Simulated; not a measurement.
# Migration path: V_Al in AlGaN₂

An Al vacancy in AlGaN₂ (P3m1), in a supercell of 72 atoms with charge −3. A path for an Al atom between two relaxed sites was found by the nudged elastic band method with three images, the highest of which climbs to the saddle (PBEsol). Points are images; the line only guides the eye.

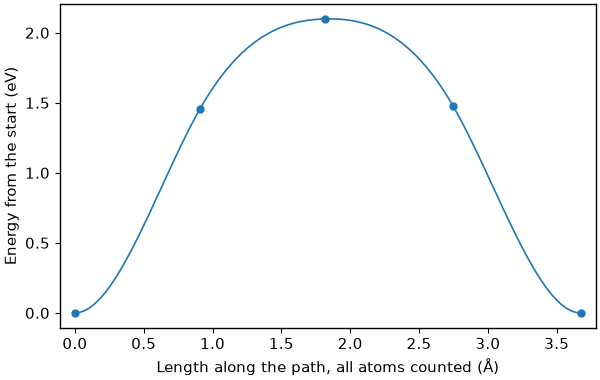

The barrier is 2.10 eV, the same both ways to within 0.01 eV. At the highest image the moving Al atom is 1.77 Å from its nearest neighbour, an N atom, against 1.80 Å at the start. With an assumed attempt frequency of 10¹³ per second, that means about 0.60 hops per second at 800 K. No image-charge correction is applied; it largely cancels along a path at fixed charge. Whether AlGaN₂ takes this structure at room conditions isn't tested here.

Values given without a source come from calculations.

Measured cost: 7.1 min on 4 threads of Arm Neoverse V1, shared host (nudged elastic band, PBEsol, Al17Ga18N36, 71 atoms, charge -3, k-mesh 1×1×1, cutoff 420 eV).
